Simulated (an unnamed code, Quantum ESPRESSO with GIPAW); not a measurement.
# Na₃MoO₃F₃: the ²³Na central transition at 7.05 and 14.1 T

Na₃MoO₃F₃ (space group R3, No. 146). The magnetic shielding tensors come from a GIPAW calculation (PBEsol, Quantum ESPRESSO), after the atoms had been relaxed in the given cell. The field gradients at the nuclei come from a PBEsol calculation by the unnamed code on the same atoms. ²³Na has spin 3/2. Drawn is its central transition under fast spinning, to second order in the quadrupolar coupling, with 0.55 ppm of broadening; dotted lines mark the isotropic shifts.

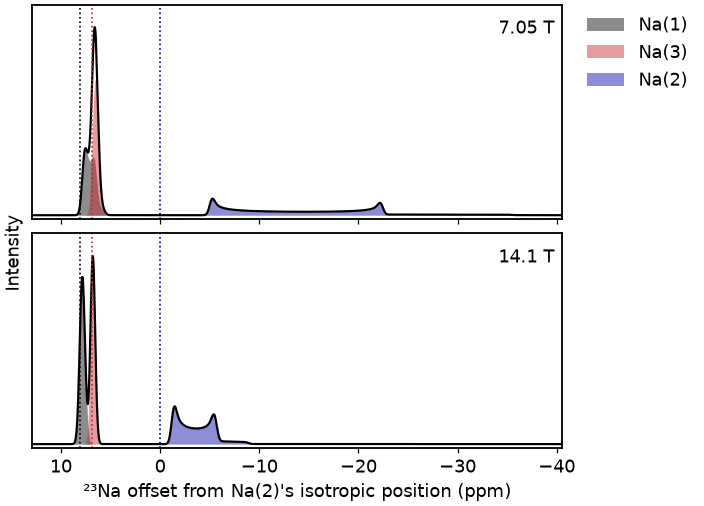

| site | neighbours | atoms in the computed cell | offset (ppm) | C_Q (MHz) | η |
| --- | --- | --- | --- | --- | --- |
| Na(1) | three F and three O at 2.26 to 2.43 Å | 1 | 8.1 | 0.50 | 0.00 |
| Na(3) | three F and three O at 2.35 to 2.36 Å | 1 | 6.9 | 0.29 | 0.00 |
| Na(2) | three F and three O at 2.28 to 2.48 Å | 1 | 0.0 | 1.90 | 0.00 |

Each site gives one such line: its steps and horns come from crystallites in all orientations, not from several sites. The second-order effect pulls the line to the right of its isotropic position, the centre of gravity of Na(2) by 14.3 ppm at 7.05 T and by 3.6 ppm at 14.1 T. In ppm it falls with the square of the field, so the line also narrows by the same factor, 4.0. Na(2) has the larger coupling and therefore the broader line of the set.

Wall times in the study that this comes from, which may hold more runs than are used here (PBEsol, Na3MoO3F3, 10 atoms, k-mesh 4×4×4), on shared hosts:

| program | run | cutoff | hardware | wall time |
| --- | --- | --- | --- | --- |
| unnamed code | SCF and fields at the nuclei | 420 eV | 4 threads of Arm Neoverse V1 | 3.1 s |

Each time is that of one step. Some steps read the files of earlier runs, which need not all be listed here.

[This study's Quantum ESPRESSO runs used a patched development version (8.0dev).]
